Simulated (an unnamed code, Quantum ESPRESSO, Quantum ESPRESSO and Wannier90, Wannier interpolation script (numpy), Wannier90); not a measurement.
## VAu4: intrinsic Hall effects

How large a transverse current does the Berry curvature of VAu4 drive, and how does it follow the filling?

Main program and level: Quantum ESPRESSO and Wannier90; PBE, plane waves, spinors with spin–orbit coupling; Wannier interpolation.

### 1. The structure

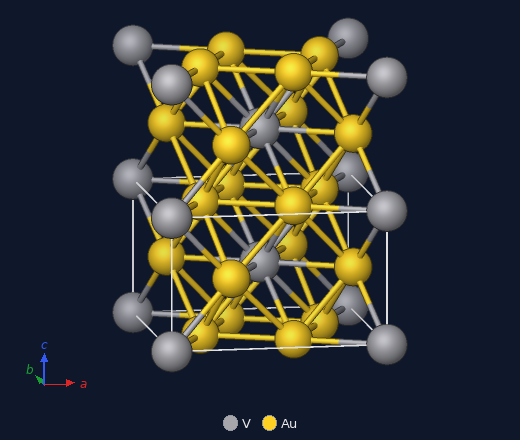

Start, viewed slightly off an axis; vanadium grey, gold yellow. 1×1×2 cells are drawn. This picture shows the conventional cell, with its axes. Some periodic images of atoms are drawn too.

The cell is taken from the Materials Project. The cell comes from a database of computed structures and need not be a phase that has been made.

### 2. The state with spin–orbit coupling

Without spin–orbit coupling the anomalous Hall conductivity of a collinear magnet vanishes, so the run uses two-component states. It also sets the energy scale for the windows of the Wannier step. With the coupling on, the direction of the moments lowers the symmetry and decides which components may be finite.

Starting order: parallel moments, majority spin along (0.00, 0.00, 1.00).

The input, scf.in:

```
&control
  calculation = 'scf', prefix = 'w', outdir = './tmp', pseudo_dir = './pseudo'
/
&system
  ibrav = 0, nat = 5, ntyp = 2
  ecutwfc = 71
  occupations = 'smearing', smearing = 'fd', degauss = 0.003675
  nbnd = 133
  noncolin = .true., lspinorb = .true.
  starting_magnetization(1) = 0.173, angle1(1) = 0.0000, angle2(1) = 0.0000
/
&electrons
  conv_thr = 1e-09, mixing_beta = 0.4, mixing_mode = 'plain', electron_maxstep = 100
/
CELL_PARAMETERS angstrom
 -3.24552517 3.24552517 2.01502802
 3.24552517 -3.24552517 2.01502802
 3.24552517 3.24552517 -2.01502802
ATOMIC_SPECIES
 V 1.0 V.upf
 Au 1.0 Au.upf
ATOMIC_POSITIONS crystal
 V 0.00000000 0.00000000 0.00000000
 Au 0.60341642 0.20474355 0.80815997
 Au 0.39658358 0.79525645 0.19184003
 Au 0.20474355 0.39658358 0.60132713
 Au 0.79525645 0.60341642 0.39867287
K_POINTS automatic
 6 6 6 0 0 0
```

On the command line:

```
> OMP_NUM_THREADS=1 mpirun -n 8 pw.x -nk 8 -in scf.in > scf.out
```

Log:

```text
[excerpt: banner, timings and solver notes left out]
Program PWSCF v.7.5 starts
     bravais-lattice index     =            0
     lattice parameter (alat)  =       9.4726  a.u.
     unit-cell volume          =     572.9380 (a.u.)^3
     number of atoms/cell      =            5
     number of atomic types    =            2
     number of electrons       =        89.00
     number of Kohn-Sham states=          133
     kinetic-energy cutoff     =      71.0000  Ry
     charge density cutoff     =     284.0000  Ry
     scf convergence threshold =      1.0E-09
     mixing beta               =       0.4000
     number of iterations used =            8  plain     mixing
     Exchange-correlation= PBE
                           (   1   4   3   4   0   0   0)
     Noncollinear calculation with spin-orbit
     celldm(1)=   9.472638  celldm(2)=   0.000000  celldm(3)=   0.000000
     celldm(4)=   0.000000  celldm(5)=   0.000000  celldm(6)=   0.000000
     crystal axes: (cart. coord. in units of alat)
               a(1) = (  -0.647460   0.647460   0.401984 )
               a(2) = (   0.647460  -0.647460   0.401984 )
               a(3) = (   0.647460   0.647460  -0.401984 )
     reciprocal axes: (cart. coord. in units 2 pi/alat)
               b(1) = (  0.000000  0.772249  1.243830 )
               b(2) = (  0.772249  0.000000  1.243830 )
               b(3) = (  0.772249  0.772249  0.000000 )
     PseudoPot. # 1 for V  read from file:
     ./pseudo/V.upf
     Pseudo is Norm-conserving + core correction, Zval = 13.0
     Generated using ONCVPSP code by D. R. Hamann
     PseudoPot. # 2 for Au read from file:
     ./pseudo/Au.upf
     Pseudo is Norm-conserving + core correction, Zval = 19.0
     Generated using ONCVPSP code by D. R. Hamann
     atomic species   valence    mass     pseudopotential
     V                13.00     1.00000     V ( 1.00)
     Au               19.00     1.00000     Au( 1.00)
      8 Sym. Ops., with inversion, found
   Cartesian axes
     site n.     atom                  positions (alat units)
         1        V      tau(   1) = (   0.0000000   0.0000000   0.0000000  )
         2        Au     tau(   2) = (   0.2651265   0.7813759  -0.0000000  )
         3        Au     tau(   3) = (   0.3823334  -0.1339160   0.4019842  )
         4        Au     tau(   4) = (   0.5135439   0.2651265  -0.0000000  )
         5        Au     tau(   5) = (   0.1339160   0.3823334   0.4019842  )
     number of k points=    36  Fermi-Dirac smearing, width (Ry)=  0.0037
[... cut ...]
    32.6153  32.7900  33.6058  33.7601  34.1075  34.3024  35.0042  35.1029
    36.6686  36.8513  36.8842  37.0323  37.3127
          k = 0.3861 0.1287 0.0000 (  5781 PWs)   bands (ev):
   -86.2177 -86.2140 -86.2127 -86.2089 -86.2088 -86.2076 -86.2051 -86.2039
   -49.8970 -49.8957 -49.8924 -49.8910 -49.8793 -49.8780 -49.8604 -49.8590
   -45.7624 -43.7527 -33.4379 -33.4366 -33.4187 -33.4168 -33.3882 -33.3862
   -33.3693 -33.3683 -33.3450 -33.3419 -33.3275 -33.3268 -33.3020 -33.2964
   -33.2685 -33.2634 -19.9667 -19.6928 -19.3541 -17.7912 -17.5563 -17.3266
    11.0305  11.0735  12.6807  12.7218  12.7325  12.7792  12.9132  12.9257
    13.0378  13.0598  13.1809  13.1837  13.2400  13.2521  13.6372  13.6687
    13.8435  13.8482  14.4836  14.4948  14.7119  14.7140  14.8242  14.8759
    15.3399  15.3411  15.6153  15.6411  15.8014  15.8195  16.0448  16.0619
    16.1776  16.1782  16.4685  16.4752  16.5886  16.5942  16.9365  16.9535
    17.0514  17.0627  17.2823  17.2857  18.1777  18.7674  19.0294  19.3801
    19.4559  19.7440  20.5079  20.6146  20.7593  20.9692  21.1404  21.5889
    21.7138  22.3481  23.6665  23.9530  24.7375  24.9372  26.0259  26.2411
    27.3079  27.4526  27.7490  27.8832  28.2769  28.3614  28.7608  28.8517
    28.9426  29.1145  29.6681  29.7437  31.1427  31.3026  32.5037  32.5265
    33.3738  33.5650  34.0464  34.1222  34.6076  34.6676  34.8645  35.0339
    36.4458  36.6107  37.3030  37.3336  37.5433
     the Fermi energy is    19.4937 ev
!    total energy              =   -1329.24807459 Ry
     estimated scf accuracy    <          8.3E-10 Ry
     smearing contrib. (-TS)   =      -0.00268370 Ry
     internal energy E=F+TS    =   -1329.24539089 Ry
     The total energy is F=E-TS. E is the sum of the following terms:
     one-electron contribution =    -398.87071052 Ry
     hartree contribution      =     245.88936077 Ry
     xc contribution           =    -225.62771240 Ry
     ewald contribution        =    -950.63632875 Ry
     total magnetization       =    -0.00     0.00     1.97 Bohr mag/cell
     absolute magnetization    =     2.28 Bohr mag/cell
     convergence has been achieved in  21 iterations
     XML data file, charge density, pseudopotentials, collected wavefunctions
     Called by init_run:
     Called by electrons:
     Called by c_bands:
     Called by *egterg:
     Called by h_psi:
                                        0.00s GPU  (     441 calls)
     General routines
     Parallel routines
=------------------------------------------------------------------------------=
   JOB DONE.
=------------------------------------------------------------------------------=
=------------------------------------------------------------------------------=
   JOB DONE.
=------------------------------------------------------------------------------=
```

Elapsed: 12 min, on 8 MPI ranks of Arm Neoverse V2, shared host.

Read from the output:

```yaml
fermi_energy: 19.49 eV
magnetization: 0, 0, 1.97 μB
absolute_magnetization: 2.28 μB
```

Spin moment in the sphere by atom:

| atom | x (μB) | y (μB) | z (μB) | size |
| --- | --- | --- | --- | --- |
| V1 | 0.00 | 0.00 | 1.90 | 1.90 |
| Au2 | 0.00 | 0.00 | -0.01 | 0.01 |
| Au3 | 0.00 | 0.00 | -0.01 | 0.01 |
| Au4 | 0.00 | 0.00 | -0.01 | 0.01 |
| Au5 | 0.00 | 0.00 | -0.01 | 0.01 |

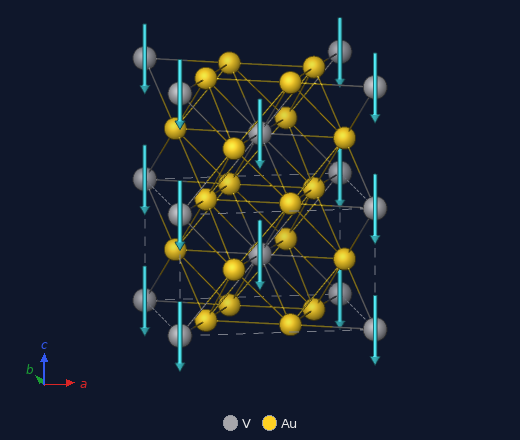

Spin moment in the sphere as arrows, the longest 1.90 μB. 1×1×2 conventional cells are drawn. Some periodic images of atoms are drawn too.

The run ends ferromagnetic, in the typed pattern.

### 3. Reference path

A path that lies mostly off the mesh serves as the test of the interpolation.

The input, bands.in:

```
&control
  calculation = 'bands', prefix = 'w', outdir = './tmp', pseudo_dir = './pseudo', verbosity = 'low'
/
&system
  ibrav = 0, nat = 5, ntyp = 2
  ecutwfc = 71
  occupations = 'smearing', smearing = 'fd', degauss = 0.003675
  nbnd = 133
  noncolin = .true., lspinorb = .true.
  starting_magnetization(1) = 0.173, angle1(1) = 0.0000, angle2(1) = 0.0000
/
&electrons
  conv_thr = 1e-09, mixing_beta = 0.4, mixing_mode = 'plain', electron_maxstep = 100, diago_full_acc = .true.
/
CELL_PARAMETERS angstrom
 -3.24552517 3.24552517 2.01502802
 3.24552517 -3.24552517 2.01502802
 3.24552517 3.24552517 -2.01502802
ATOMIC_SPECIES
 V 1.0 V.upf
 Au 1.0 Au.upf
ATOMIC_POSITIONS crystal
 V 0.00000000 0.00000000 0.00000000
 Au 0.60341642 0.20474355 0.80815997
 Au 0.39658358 0.79525645 0.19184003
 Au 0.20474355 0.39658358 0.60132713
 Au 0.79525645 0.60341642 0.39867287
K_POINTS crystal_b
6
 0.00000000 0.00000000 0.00000000 10
 -0.50000000 0.50000000 -0.00000000 10
 -0.50000000 0.50000000 0.50000000 10
 0.00000000 0.00000000 0.00000000 10
 -0.34636786 -0.34636786 0.34636786 10
 -0.65363214 0.34636786 0.65363214 10
```

On the command line:

```
> OMP_NUM_THREADS=1 mpirun -n 8 pw.x -nk 8 -in bands.in > bands.out
```

Log:

```text
[excerpt: banner, timings and solver notes left out]
[banner, memory and clock lines left out]
     bravais-lattice index     =            0
     lattice parameter (alat)  =       9.4726  a.u.
     unit-cell volume          =     572.9380 (a.u.)^3
     number of atoms/cell      =            5
     number of atomic types    =            2
     number of electrons       =        89.00
     number of Kohn-Sham states=          133
     kinetic-energy cutoff     =      71.0000  Ry
     charge density cutoff     =     284.0000  Ry
     Exchange-correlation= PBE
[...]
17.1322  17.1458  17.7180  17.7890  17.8017  17.9325  18.0660  18.1256
    19.0473  19.2253  19.4998  19.6140  19.9345  19.9508  20.0555  20.8821
    21.1952  21.2727  21.5497  21.9610  25.9916  26.0058  26.1816  26.2723
    26.3253  26.5527  27.6077  27.9593  30.1873  30.2045  31.8664  31.9224
    31.9912  32.1074  32.6499  32.6558  32.8084  32.8917  33.1740  33.2479
    33.6139  33.6589  33.7140  33.7923  33.8490  33.9064  34.0747  34.1278
    34.2067  34.3126  35.7786  35.9623  36.6081
     XML data file, pseudopotentials, collected wavefunctions
                                        0.00s GPU  (     361 calls)
                                        0.00s GPU  (     361 calls)
```

It took 5.3 min on 8 MPI ranks.

### 4. States on the Wannier mesh

This interface needs every point of a uniform mesh, without symmetry, and many empty states for the outer window.

The input, nscf.in:

```
&control
  calculation = 'nscf', prefix = 'w', outdir = './tmp', pseudo_dir = './pseudo', verbosity = 'low'
/
&system
  ibrav = 0, nat = 5, ntyp = 2
  ecutwfc = 71
  occupations = 'smearing', smearing = 'fd', degauss = 0.003675
  nbnd = 222
  noncolin = .true., lspinorb = .true.
  starting_magnetization(1) = 0.173, angle1(1) = 0.0000, angle2(1) = 0.0000
  nosym = .true., noinv = .true.
/
&electrons
  conv_thr = 1e-09, mixing_beta = 0.4, mixing_mode = 'plain', electron_maxstep = 100, diago_full_acc = .true.
/
CELL_PARAMETERS angstrom
 -3.24552517 3.24552517 2.01502802
 3.24552517 -3.24552517 2.01502802
 3.24552517 3.24552517 -2.01502802
ATOMIC_SPECIES
 V 1.0 V.upf
 Au 1.0 Au.upf
ATOMIC_POSITIONS crystal
 V 0.00000000 0.00000000 0.00000000
 Au 0.60341642 0.20474355 0.80815997
 Au 0.39658358 0.79525645 0.19184003
 Au 0.20474355 0.39658358 0.60132713
 Au 0.79525645 0.60341642 0.39867287
K_POINTS crystal
64
 0.0000000000 0.0000000000 0.0000000000 0.01562500
 0.0000000000 0.0000000000 0.2500000000 0.01562500
 0.0000000000 0.0000000000 0.5000000000 0.01562500
 ... (the rest of the uniform mesh)
```

On the command line:

```
> OMP_NUM_THREADS=1 mpirun -n 8 pw.x -nk 8 -in nscf.in > nscf.out
```

Log:

```text
[excerpt: banner, timings and solver notes left out]
[banner, memory and clock lines left out]
     bravais-lattice index     =            0
     lattice parameter (alat)  =       9.4726  a.u.
     unit-cell volume          =     572.9380 (a.u.)^3
     number of atoms/cell      =            5
     number of atomic types    =            2
     number of electrons       =        89.00
     number of Kohn-Sham states=          222
     kinetic-energy cutoff     =      71.0000  Ry
     charge density cutoff     =     284.0000  Ry
[...]
51.4351  51.5038  51.6217  51.7177  52.2726  52.4323  52.9309  53.0349
    53.4174  53.5378  54.1612  54.2346  54.3722  54.4568  54.7486  54.9303
    55.2689  55.3508  55.3593  55.4868  55.7346  55.7953  56.4108  56.5974
    58.2478  58.4337  59.3757  59.4521  59.5384  59.5694  59.5913  59.6238
    59.6457  59.6971  60.2711  60.4940  60.7710  60.7827
     the Fermi energy is    19.5092 ev
     (compare with:    19.4937 eV, computed in scf)
     XML data file, pseudopotentials, collected wavefunctions
                                        0.00s GPU  (     284 calls)
                                        0.00s GPU  (     284 calls)
```

Elapsed: 11 min, on 8 MPI ranks; 89 min of CPU time.

### 5. The interface to Wannier90

Overlaps between neighbouring points give spreads and the position operator; the spin matrices serve the spin current.

The input, pw2wan.in:

```
&inputpp
  outdir = './tmp', prefix = 'w', seedname = 'w'
  write_mmn = .true., write_amn = .true., write_spn = .true., spn_formatted = .true.
/
```

On the command line:

```
> OMP_NUM_THREADS=1 mpirun -n 8 pw2wannier90.x -in pw2wan.in > pw2wannier90.out
```

Log:

```text
[excerpt: banner, timings and solver notes left out]
[banner, memory and clock lines left out]
     Reading nscf_save data
     ./tmp/w.save/
     IMPORTANT: XC functional enforced from input :
     Exchange-correlation= PBE
                           (   1   4   3   4   0   0   0)
     Any further DFT definition will be discarded
     Please, verify this is what you really want
     Reading collected, re-writing distributed wavefunctions
      Spin CASE ( non-collinear )
  Wannier mode is: standalone
  -----------------
  *** Reading nnkp
  -----------------
[...]
0.000000    0.000000    0.000000  1  1  1    1.000000
[... cut ...]
  *** Compute  A projections
  Number of local k points =       64
  AMN calculated
  ---------------
  *** Compute  M
  ---------------
  Number of local k points =       64
  MMN calculated
  ------------------
  *** Compute  Spin
  ------------------
  Number of local k points =       64
  SPIN calculated
  *** Orbital terms are not computed
  *** SHC terms are not computed
  ----------------
  *** Write bands
  ----------------
  *** Plot info is not printed
  *** Parity info is not printed
  ------------
  *** Stop pp
  ------------
     Internal routines:
     Internal routines:
```

Wall time 2.2 min (8 MPI ranks).

(Continued in part 2 of 4.)

[Logs and program files are shortened in this print: banners, set-up blocks, solver, clock and traceback lines can be left out without a mark of their own.]

[Logs are printed without paths, hosts, clocks, repeated set-up lines and the standing remarks that a program may print on its own settings, such as how far it seeks lower states.]

[Hosts, paths, dates, database ids (printed as entryN), source tags and the programs' standing remarks are cut or masked in the printed files.]

[Where a cell is said to come from a database of computed structures, the database is the Materials Project.]

[Lattice constants of own cells that a recipe calls measured were typed without a cited source.]
